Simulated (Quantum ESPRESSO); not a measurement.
## HfO2 (Fm-3m): a volume series of phonon spectra

Aim: how the vibrations of HfO2 shift with volume, and the expansion that follows.

Method: DFT PBEsol, scalar-relativistic, plane waves, GBRV ultrasoft pseudopotentials, in Quantum ESPRESSO 7.5.

### Step 1. The structure

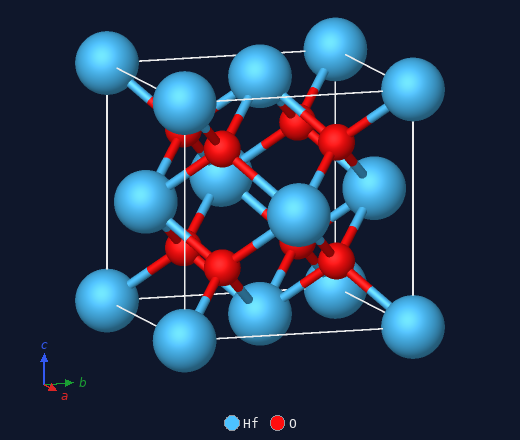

The starting structure, seen slightly off an axis (hafnium blue, oxygen red). This picture shows the conventional cell, with its axes. Some periodic images of atoms are drawn too.

### Step 2. Probe on a coarse mesh

A cheap single point shows whether the cell is a metal or an insulator and how far it is from rest; that sets the k-mesh and the occupations of what follows.

probe.in

```
&control
   calculation = 'scf'
   prefix = 'x'
   outdir = './tmp'
   pseudo_dir = './pseudo'
   tprnfor = .true.
   tstress = .true.
   verbosity = 'high'
/
&system
   ibrav = 0
   nat = 3
   ntyp = 2
   ecutwfc = 45.0
   ecutrho = 270.0
   occupations = 'smearing'
   smearing = 'gaussian'
   degauss = 0.01
/
&electrons
   conv_thr = 1.0d-07
   mixing_beta = 0.7
   electron_maxstep = 100
/
ATOMIC_SPECIES
 Hf    178.4900  Hf.upf
 O      15.9990  O.upf
CELL_PARAMETERS angstrom
     0.000000000    2.557500000    2.557500000
     2.557500000    0.000000000    2.557500000
     2.557500000    2.557500000    0.000000000
ATOMIC_POSITIONS crystal
 Hf     0.000000000   0.000000000   0.000000000
 O      0.250000000   0.250000000   0.250000000
 O      0.750000000   0.750000000   0.750000000
K_POINTS automatic
 6 6 6 0 0 0
```

Started as:

```bash
> OMP_NUM_THREADS=1 mpirun -n 8 pw.x -nk 8 -in probe.in > probe.out
```

Output:

```text
Program PWSCF v.7.5

     This program is part of the open-source Quantum ESPRESSO suite
     for quantum simulation of materials; please cite
         "P. Giannozzi et al., J. Phys.:Condens. Matter 21 395502 (2009);
         "P. Giannozzi et al., J. Phys.:Condens. Matter 29 465901 (2017);
         "P. Giannozzi et al., J. Chem. Phys. 152 154105 (2020);
     in publications or presentations arising from this work. More details at

     Message from routine setup:
     using ibrav=0 with symmetry is DISCOURAGED, use correct ibrav instead

     G-vector sticks info
     --------------------
     sticks:   dense  smooth     PW     G-vecs:    dense   smooth      PW
     Sum         859     583    187                16865     9257    1639

     Using Slab Decomposition

     bravais-lattice index     =            0
     lattice parameter (alat)  =       6.8349  a.u.
     unit-cell volume          =     225.7738 (a.u.)^3
     number of atoms/cell      =            3
     number of atomic types    =            2
     number of electrons       =        24.00
     number of Kohn-Sham states=           16
     kinetic-energy cutoff     =      45.0000  Ry
     charge density cutoff     =     270.0000  Ry
     scf convergence threshold =      1.0E-07
     mixing beta               =       0.7000
     number of iterations used =            8  plain     mixing
     Exchange-correlation= SLA  PW   PSX  PSC
                           (   1   4  10   8   0   0   0)

     celldm(1)=   6.834858  celldm(2)=   0.000000  celldm(3)=   0.000000
     celldm(4)=   0.000000  celldm(5)=   0.000000  celldm(6)=   0.000000

     crystal axes: (cart. coord. in units of alat)
               a(1) = (   0.000000   0.707107   0.707107 )
               a(2) = (   0.707107   0.000000   0.707107 )
               a(3) = (   0.707107   0.707107   0.000000 )

     reciprocal axes: (cart. coord. in units 2 pi/alat)
               b(1) = ( -0.707107  0.707107  0.707107 )
               b(2) = (  0.707107 -0.707107  0.707107 )
               b(3) = (  0.707107  0.707107 -0.707107 )

     PseudoPot. # 1 for Hf read from file:
     ./pseudo/Hf.upf
     Pseudo is Ultrasoft + core correction, Zval = 12.0
     Using radial grid of  921 points,  8 beta functions with:
                l(1) =   0
                l(2) =   0
                l(3) =   0
                l(4) =   1
                l(5) =   1
                l(6) =   2
                l(7) =   2
                l(8) =   3
     Q(r) pseudized with  6 coefficients,  rinner =    1.200   1.200   1.200
                                                       1.200   1.200   1.200
                                                       1.200

     PseudoPot. # 2 for O  read from file:
     ./pseudo/O.upf
     Pseudo is Ultrasoft + core correction, Zval =  6.0
     Using radial grid of  737 points,  5 beta functions with:
                l(1) =   0
                l(2) =   0
                l(3) =   1
                l(4) =   1
                l(5) =   2
     Q(r) pseudized with  8 coefficients,  rinner =    0.900   0.900   0.900
                                                       0.900   0.900

     atomic species   valence    mass     pseudopotential
     Hf               12.00   178.49000     Hf( 1.00)
     O                 6.00    15.99900     O ( 1.00)

     48 Sym. Ops., with inversion, found

                                    s                        frac. trans.

      isym =  1     identity

 cryst.   s( 1) = (     1          0          0      )
                  (     0          1          0      )
                  (     0          0          1      )

 cart.    s( 1) = (  1.0000000 -0.0000000  0.0000000 )
                  ( -0.0000000  1.0000000  0.0000000 )
                  ( -0.0000000  0.0000000  1.0000000 )

      isym =  2     180 deg rotation - cart. axis [0,0,1]

 cryst.   s( 2) = (     0          1         -1      )
                  (     1          0         -1      )
                  (     0          0         -1      )

 cart.    s( 2) = ( -1.0000000  0.0000000  0.0000000 )
                  (  0.0000000 -1.0000000  0.0000000 )
                  (  0.0000000 -0.0000000  1.0000000 )

      isym =  3     180 deg rotation - cart. axis [0,1,0]

 cryst.   s( 3) = (     0         -1          1      )
                  (     0         -1          0      )
                  (     1         -1          0      )

 cart.    s( 3) = ( -1.0000000 -0.0000000 -0.0000000 )
                  (  0.0000000  1.0000000 -0.0000000 )
                  (  0.0000000  0.0000000 -1.0000000 )

      isym =  4     180 deg rotation - cart. axis [1,0,0]

 cryst.   s( 4) = (    -1          0          0      )
                  (    -1          0          1      )
                  (    -1          1          0      )

 cart.    s( 4) = (  1.0000000  0.0000000 -0.0000000 )
                  ( -0.0000000 -1.0000000 -0.0000000 )
                  ( -0.0000000 -0.0000000 -1.0000000 )

      isym =  5     180 deg rotation - cart. axis [1,1,0]

 cryst.   s( 5) = (    -1          0          1      )
[...]
cart.    s( 5) = ( -0.0000000  1.0000000 -0.0000000 )
[...]
isym =  6     180 deg rotation - cart. axis [1,-1,0]

 cryst.   s( 6) = (     0         -1          0      )
[...]
cart.    s( 6) = (  0.0000000 -1.0000000 -0.0000000 )
[...]
isym =  7      90 deg rotation - cart. axis [0,0,-1]

 cryst.   s( 7) = (     0          1          0      )
[...]
cart.    s( 7) = (  0.0000000  1.0000000  0.0000000 )
[...]
isym =  8      90 deg rotation - cart. axis [0,0,1]

 cryst.   s( 8) = (     1          0         -1      )
[...]
cart.    s( 8) = ( -0.0000000 -1.0000000  0.0000000 )
[...]
isym =  9     180 deg rotation - cart. axis [1,0,1]

 cryst.   s( 9) = (    -1          1          0      )
[...]
cart.    s( 9) = (  0.0000000  0.0000000  1.0000000 )
[...]
isym = 10     180 deg rotation - cart. axis [-1,0,1]

 cryst.   s(10) = (     0          0         -1      )
[...]
cart.    s(10) = ( -0.0000000  0.0000000 -1.0000000 )
[...]
isym = 11      90 deg rotation - cart. axis [0,1,0]

 cryst.   s(11) = (     0          0          1      )
[...]
cart.    s(11) = ( -0.0000000 -0.0000000  1.0000000 )
[...]
isym = 12      90 deg rotation - cart. axis [0,-1,0]

[...]
1.0000   1.0000   1.0000   1.0000   0.0000   0.0000   0.0000   0.0000

          k =-0.3536-0.3536 0.3536 (  1158 PWs)   bands (ev):

   -49.2676 -18.1703 -17.8218 -17.8218  -5.3980  -4.3658   7.6501   7.6501
     8.8252   9.1569  10.0487  10.0487  16.3464  16.3464  18.6360  20.6161

     occupation numbers
     1.0000   1.0000   1.0000   1.0000   1.0000   1.0000   1.0000   1.0000
     1.0000   1.0000   1.0000   1.0000   0.0000   0.0000   0.0000   0.0000

          k = 0.2357 0.0000-0.0000 (  1162 PWs)   bands (ev):

[...]
occupation numbers
[...]
k = 0.3536 0.1179-0.1179 (  1151 PWs)   bands (ev):

[...]
occupation numbers
[...]
k =-0.2357-0.4714 0.4714 (  1153 PWs)   bands (ev):

[...]
occupation numbers
[...]
k =-0.1179-0.3536 0.3536 (  1144 PWs)   bands (ev):

[...]
occupation numbers
[...]
k = 0.0000-0.2357 0.2357 (  1147 PWs)   bands (ev):

[...]
occupation numbers
[...]
k = 0.4714 0.0000-0.0000 (  1150 PWs)   bands (ev):

[...]
occupation numbers
[...]
k =-0.1179-0.5893 0.5893 (  1149 PWs)   bands (ev):

[...]
occupation numbers
[...]
k =-0.0000-0.4714 0.4714 (  1141 PWs)   bands (ev):

[...]
occupation numbers
[...]
k =-0.7071 0.0000 0.0000 (  1162 PWs)   bands (ev):

[...]
occupation numbers
[...]
k =-0.2357-0.4714 0.7071 (  1151 PWs)   bands (ev):

[...]
occupation numbers
[...]
k =-0.1179-0.3536 0.5893 (  1152 PWs)   bands (ev):

   -49.2646 -18.0839 -17.9894 -17.8653  -4.8884  -4.6278   6.9658   7.0167
     8.7922   9.5028  10.6556  11.1048  16.3895  16.8287  18.6957  19.2698

     occupation numbers
     1.0000   1.0000   1.0000   1.0000   1.0000   1.0000   1.0000   1.0000
     1.0000   1.0000   1.0000   1.0000   0.0000   0.0000   0.0000   0.0000

          k =-0.7071 0.2357 0.0000 (  1154 PWs)   bands (ev):

   -49.2635 -18.1184 -17.9672 -17.8909  -4.8013  -4.6259   6.0707   7.5170
     8.8712   9.8384  10.4709  11.7222  16.1821  17.0644  18.4653  19.1367

     occupation numbers
     1.0000   1.0000   1.0000   1.0000   1.0000   1.0000   1.0000   1.0000
     1.0000   1.0000   1.0000   1.0000   0.0000   0.0000   0.0000   0.0000

     the Fermi energy is    14.1203 ev

!    total energy              =    -223.47684374 Ry
     estimated scf accuracy    <          6.0E-10 Ry
     smearing contrib. (-TS)   =      -0.00000000 Ry
     internal energy E=F+TS    =    -223.47684374 Ry

     The total energy is F=E-TS. E is the sum of the following terms:
     one-electron contribution =     -27.06555734 Ry
     hartree contribution      =      27.86550158 Ry
     xc contribution           =     -89.81006175 Ry
     ewald contribution        =    -134.46672623 Ry

     convergence has been achieved in   9 iterations

     negative rho (up, down):  1.170E-01 0.000E+00

     Forces acting on atoms (cartesian axes, Ry/au):

     atom    1 type  1   force =     0.00000000    0.00000000    0.00000000
     atom    2 type  2   force =    -0.00000000    0.00000000    0.00000000
     atom    3 type  2   force =     0.00000000   -0.00000000   -0.00000000
     The non-local contrib.  to forces
     atom    1 type  1   force =    -0.00000000   -0.00000000    0.00000000
     atom    2 type  2   force =    -0.00000000    0.00000000    0.00000000
     atom    3 type  2   force =     0.00000000   -0.00000000   -0.00000000
     The ionic contribution  to forces
     atom    1 type  1   force =    -0.00000000   -0.00000000   -0.00000000
     atom    2 type  2   force =    -0.00000000   -0.00000000   -0.00000000
     atom    3 type  2   force =     0.00000000    0.00000000   -0.00000000
     The local contribution  to forces
     atom    1 type  1   force =     0.00000000    0.00000000    0.00000000
     atom    2 type  2   force =     0.00000000    0.00000000    0.00000000
     atom    3 type  2   force =     0.00000000    0.00000000    0.00000000
     The core correction contribution to forces
     atom    1 type  1   force =     0.00000000   -0.00000000    0.00000000
     atom    2 type  2   force =     0.00000000   -0.00000000   -0.00000000
     atom    3 type  2   force =    -0.00000000   -0.00000000    0.00000000
     The Hubbard contrib.    to forces
     atom    1 type  1   force =     0.00000000    0.00000000    0.00000000
     atom    2 type  2   force =     0.00000000    0.00000000    0.00000000
     atom    3 type  2   force =     0.00000000    0.00000000    0.00000000
     The SCF correction term to forces
     atom    1 type  1   force =     0.00000000    0.00000000    0.00000000
     atom    2 type  2   force =     0.00000000   -0.00000000   -0.00000000
     atom    3 type  2   force =     0.00000000   -0.00000000   -0.00000000

     Total force =     0.000000     Total SCF correction =     0.000000

     Computing stress (Cartesian axis) and pressure

     negative rho (up, down):  1.170E-01 0.000E+00
          total   stress  (Ry/bohr**3)                   (kbar)     P=     -123.45
  -0.00083917  -0.00000000  -0.00000000         -123.45       -0.00       -0.00
  -0.00000000  -0.00083917  -0.00000000           -0.00     -123.45       -0.00
  -0.00000000  -0.00000000  -0.00083917           -0.00       -0.00     -123.45

     kinetic stress (kbar)  28027.77      0.00     -0.00
                                0.00  28027.77     -0.00
                               -0.00     -0.00  28027.77

     local   stress (kbar)  11056.32     -0.00      0.00
                               -0.00  11056.32     -0.00
                                0.00     -0.00  11056.32

     nonloc. stress (kbar)  -7963.25      0.00      0.00
                               -0.00  -7963.25      0.00
                                0.00     -0.00  -7963.25

     hartree stress (kbar)   6052.01      0.00      0.00
                                0.00   6052.01      0.00
                                0.00      0.00   6052.01

     exc-cor stress (kbar)  33961.28      0.00     -0.00
                                0.00  33961.28     -0.00
                               -0.00     -0.00  33961.28

     corecor stress (kbar) -42053.21     -0.00     -0.00
                               -0.00 -42053.21      0.00
                               -0.00      0.00 -42053.21

     ewald   stress (kbar) -29204.36      0.00      0.00
                                0.00 -29204.36      0.00
                                0.00      0.00 -29204.36

     hubbard stress (kbar)      0.00      0.00      0.00
                                0.00      0.00      0.00
[...]
DFT-D   stress (kbar)      0.00      0.00      0.00
[...]
XDM     stress (kbar)      0.00      0.00      0.00
[...]
dft-nl  stress (kbar)      0.00      0.00      0.00
                                0.00      0.00      0.00
                                0.00      0.00      0.00

     TS-vdW  stress (kbar)      0.00      0.00      0.00
                                0.00      0.00      0.00
                                0.00      0.00      0.00

     MDB     stress (kbar)      0.00      0.00      0.00
                                0.00      0.00      0.00
                                0.00      0.00      0.00

     3D-RISM stress (kbar)      0.00      0.00      0.00
                                0.00      0.00      0.00
                                0.00      0.00      0.00

     Writing all to output data dir ./tmp/x.save/ :
     XML data file, charge density, pseudopotentials, collected wavefunctions

   JOB DONE.
```

Elapsed: 2.1 s, on 8 MPI ranks of Arm Neoverse V2, shared host.

A gap read on the k-mesh alone can miss the band edges.

Numbers from this step:

* volume per atom: 11.15 Å³
* pressure: -12.35 GPa
* gap on the k-mesh: 3.643 eV

The start is under -12 GPa at this level and looks like an insulator or semiconductor on this mesh.

[end of part 1 of 8]

[Logs are printed without paths, hosts, clocks, repeated set-up lines and the standing remarks that a program may print on its own settings, such as how far it seeks lower states.]

[Hosts, paths, dates, database ids (printed as entryN), source tags and the programs' standing remarks are cut or masked in the printed files.]

[A step with changed settings may run another functional than the one named; its input shows which.]

[Of the runs on displaced cells, only some may be shown.]
